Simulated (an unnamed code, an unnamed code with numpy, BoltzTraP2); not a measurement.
# Band extrema and thermoelectric coefficients of AlN, part 2 of 3

How do electrons and holes move in AlN? Find the band edges, their curvature and the transport coefficients against doping.

unnamed code; DFT PBEsol, scalar-relativistic, plane waves, PAW.

So far, gap on the ground-state mesh (eV): step 2 (a first look on a coarse mesh) 3.20; step 5 (k-mesh 10×10×10, smearing width 0.01 eV, other band count) 3.20.

## Step 6: Boltzmann transport at constant relaxation time

The bands are interpolated by star functions and summed on a fine mesh. With rigid bands and one relaxation time τ, the Seebeck coefficient is free of τ and the conductivities scale with it.

This step: DFT PBEsol, scalar-relativistic, plane waves, PAW (unnamed code with numpy post-processing).

This step gave:

```yaml
hole_density_of_states_mass_at_300_k: 8.57 m_e, all valleys
electron_density_of_states_mass_at_300_k: 0.786 m_e, all valleys; rough where light
gap_used: 3.196 eV
```

Rigid bands, constant relaxation time; rows that the mesh does not resolve are left out; x, y and z agree. Transport, by row, the first 40 of 48 rows:

```
T (K)  doping (cm^-3, + holes)  mu - E_VBM (eV)  S x (uV/K)  sigma/tau x (1/(Ω m s))  kappa_e/tau x (W/(m K s))  S² sigma/tau x (W/(m K² s))  R_H, B along z (cm³/C)  Lorenz number (1e-8 V²/K²)  conductivity mass (m_e)  minority/majority carriers  mean S with tau ~ 1/DOS (uV/K)
  300                 -1.00e21             3.63       -24.7                  6.67e19                    4.82e14                      4.07e10                -0.00613                        2.41                    0.423                    6.50e-62                             -13
  300                 -3.00e20            3.395       -52.6                  2.14e19                    1.50e14                      5.94e10                 -0.0205                        2.33                    0.394                    1.90e-57                           -33.5
  300                 -1.00e20            3.288      -101.8                  7.38e18                    4.74e13                      7.65e10                 -0.0612                        2.14                    0.382                    3.60e-55                           -71.5
  300                 -3.00e19            3.225      -181.3                  2.25e18                    1.33e13                      7.39e10                  -0.204                        1.97                    0.376                    1.40e-53                          -142.9
  300                 -1.00e19            3.187      -267.8                  7.53e17                    4.27e12                      5.40e10                   -0.61                        1.89                    0.374                    1.90e-52                          -225.4
  300                 -3.00e18            3.152      -368.4                  2.26e17                    1.26e12                      3.07e10                   -2.03                        1.86                    0.374                    2.40e-51                          -324.5
  300                 -1.00e18            3.122      -462.2                  7.55e16                    4.19e11                      1.61e10                    -6.1                        1.85                    0.373                    2.20e-50                          -417.8
  300                 -1.00e17            3.062      -660.2                  7.55e15                    4.18e10                       3.29e9                     -61                        1.85                    0.373                    2.30e-48                          -615.6
  300                  1.00e17           0.2261       933.9                  2.20e15                    1.09e10                       1.92e9                    45.1                        1.65                     1.28                    2.30e-48                           900.7
  300                  1.00e18           0.1666       735.4                  2.20e16                    1.09e11                      1.19e10                    4.51                        1.65                     1.28                    2.30e-50                           702.3
  300                  3.00e18           0.1381       640.8                  6.61e16                    3.27e11                      2.72e10                     1.5                        1.65                     1.28                    2.50e-51                           607.7
  300                  1.00e19           0.1069       537.2                  2.20e17                    1.09e12                      6.36e10                   0.451                        1.65                     1.28                    2.20e-52                           504.2
  300                  3.00e19           0.0781       442.8                  6.60e17                    3.28e12                      1.29e11                    0.15                        1.66                     1.28                    2.50e-53                           410.2
  300                  1.00e20           0.0458       340.1                  2.19e18                    1.10e13                      2.53e11                  0.0448                        1.67                     1.29                    2.10e-54                           308.6
  300                  3.00e20           0.0138       248.3                  6.46e18                    3.33e13                      3.99e11                  0.0147                        1.71                     1.31                    2.00e-55                           219.7
  300                  1.00e21          -0.0302       153.7                  2.07e19                    1.15e14                      4.90e11                 0.00429                        1.85                     1.36                    1.10e-56                           131.4
  600                 -1.00e21            3.625       -48.8                  6.63e19                    9.28e14                      1.58e11                -0.00614                        2.33                    0.425                    5.30e-31                           -27.6
  600                 -3.00e20            3.385       -99.6                  2.12e19                    2.73e14                      2.10e11                 -0.0205                        2.15                    0.398                    1.80e-28                           -67.9
  600                 -1.00e20            3.266      -170.3                  7.26e18                    8.61e13                      2.11e11                 -0.0612                        1.98                    0.388                    5.60e-27                          -130.6
  600                 -3.00e19            3.179        -264                  2.20e18                    2.49e13                      1.53e11                  -0.204                        1.89                    0.384                    9.80e-26                          -219.8
  600                 -1.00e19            3.116      -355.5                  7.36e17                    8.19e12                      9.30e10                  -0.612                        1.86                    0.383                    1.00e-24                          -309.8
  600                 -3.00e18            3.051      -458.2                  2.21e17                    2.45e12                      4.64e10                   -2.04                        1.84                    0.382                    1.20e-23                          -411.9
  600                 -1.00e18            2.994      -552.5                  7.37e16                    8.14e11                      2.25e10                   -6.12                        1.84                    0.382                    1.10e-22                          -506.1
  600                 -1.00e17            2.874      -750.8                  7.37e15                    8.14e10                       4.16e9                   -61.2                        1.84                    0.382                    1.10e-20                          -704.3
  600                  1.00e17            0.497        1014                  2.02e15                    2.03e10                       2.08e9                      43                        1.68                     1.39                    1.10e-20                           985.2
  600                  1.00e18            0.378         816                  2.02e16                    2.03e11                      1.35e10                     4.3                        1.68                     1.39                    1.10e-22                           786.8
  600                  3.00e18           0.3211       721.3                  6.07e16                    6.11e11                      3.16e10                    1.43                        1.68                     1.39                    1.20e-23                           692.1
  600                  1.00e19           0.2588       617.6                  2.02e17                    2.04e12                      7.72e10                    0.43                        1.68                     1.39                    1.10e-24                           588.5
  600                  3.00e19           0.2017       523.1                  6.07e17                    6.11e12                      1.66e11                   0.143                        1.68                     1.39                    1.20e-25                           493.9
  600                  1.00e20           0.1384       419.7                  2.02e18                    2.04e13                      3.56e11                  0.0429                        1.69                      1.4                    1.10e-26                           390.8
  600                  3.00e20           0.0787         326                  6.03e18                    6.17e13                      6.41e11                  0.0143                        1.71                      1.4                    1.10e-27                           297.7
  600                  1.00e21           0.0061       225.8                  1.98e19                    2.11e14                      1.01e12                 0.00424                        1.78                     1.42                    8.10e-29                           198.9
  900                 -1.00e21            3.616       -71.9                  6.57e19                    1.33e15                      3.40e11                -0.00615                        2.24                    0.429                    1.40e-20                           -42.8
  900                 -3.00e20            3.366      -137.5                  2.09e19                    3.84e14                      3.96e11                 -0.0205                        2.04                    0.404                    1.20e-18                           -98.9
  900                 -1.00e20            3.228      -217.3                  7.13e18                    1.23e14                      3.37e11                 -0.0613                        1.92                    0.395                    2.10e-17                          -173.2
  900                 -3.00e19            3.116      -315.2                  2.16e18                    3.61e13                      2.14e11                  -0.204                        1.86                    0.392                    3.00e-16                          -268.5
  900                 -1.00e19            3.025      -408.2                  7.20e17                    1.20e13                      1.20e11                  -0.613                        1.84                    0.391                    2.90e-15                          -360.6
  900                 -3.00e18            2.929      -511.3                  2.16e17                    3.58e12                      5.66e10                   -2.04                        1.84                    0.391                    3.30e-14                          -463.4
  900                 -1.00e18            2.844      -605.8                  7.21e16                    1.19e12                      2.65e10                   -6.13                        1.84                    0.391                    3.00e-13                          -557.8
  900                 -1.00e17            2.665      -804.2                  7.21e15                    1.19e11                       4.66e9                   -61.3                        1.83                    0.391                    3.00e-11                          -756.1
```

Mean of the diagonal. Seebeck coefficient against p-type doping:

```
p-type doping (cm^-3)  300 K (μV/K)  600 K (μV/K)  900 K (μV/K)
               1.0e17           934          1014          1063
               1.0e18           735           816           865
               3.0e18           641           721           770
               1.0e19           537           618           666
               3.0e19           443           523           572
               1.0e20           340           420           468
               3.0e20           248           326           374
               1.0e21           154           226           273
```

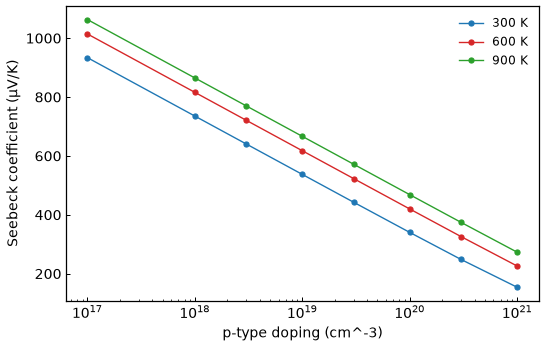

Seebeck coefficient, plotted against p-type doping.

The density of states has structure finer than the step of the table below, so its rows give means over 0.25 eV, whole bins alone (the curve runs from -1.5 to 4.66 eV). Peaks (eV: height): -0.540: 1.91.

Table of density of states by energy, zero at the valence-band maximum; means over each step:

```
energy (eV)  density of states (states/eV/cell)
      -1.25                                1.66
      -1.00                                1.70
      -0.75                                1.79
      -0.50                                1.72
      -0.25                                1.07
       0.00                               0.333
       0.25                                   0
       0.50                                   0
       0.75                                   0
       1.00                                   0
       1.25                                   0
       1.50                                   0
       1.75                                   0
       2.00                                   0
       2.25                                   0
       2.50                                   0
       2.75                                   0
       3.00                                   0
       3.25                              0.0205
       3.50                              0.0608
       3.75                              0.0900
       4.00                               0.120
       4.25                               0.158
       4.50                               0.200
```

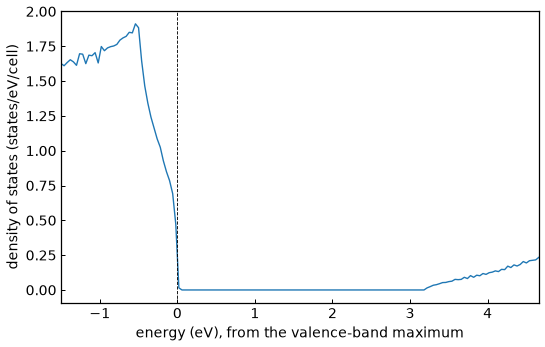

Density of states, plotted against energy.

Settings: bands on 24×24×24 points, 2526 star functions (5 a point), sums on 120×120×120; no shift of the gap.

The thermal density-of-states mass of electrons, 0.79 mₑ, agrees with 0.78 mₑ from the curvature and the valley count.

Measured cost of this study's runs, whether or not they are used above (unnamed code, PBEsol, AlN, 2 atoms, cutoff 420 eV), all on 4 threads of Arm Neoverse V1, shared host:

| run | k-mesh | dense mesh | wall time |
| --- | --- | --- | --- |
| SCF | 8×8×8 | – | 0.37 s |
| SCF | 10×10×10 | – | 0.55 s |
| SCF, dense-mesh levels and bands, from a saved state | 10×10×10 | 24×24×24 | 2.3 s |
| SCF and states at listed k-points, from a saved state | 10×10×10 | – | 1.2 s |

(Part 2 of 3 ends here.)

[Launcher and loader lines and one remark on files are left out of these logs.]

[Logs are printed without paths, hosts, clocks, repeated set-up lines and the standing remarks that a program may print on its own settings, such as how far it seeks lower states.]

[Hosts, paths, dates, database ids (printed as entryN), source tags and the programs' standing remarks are cut or masked in the printed files.]
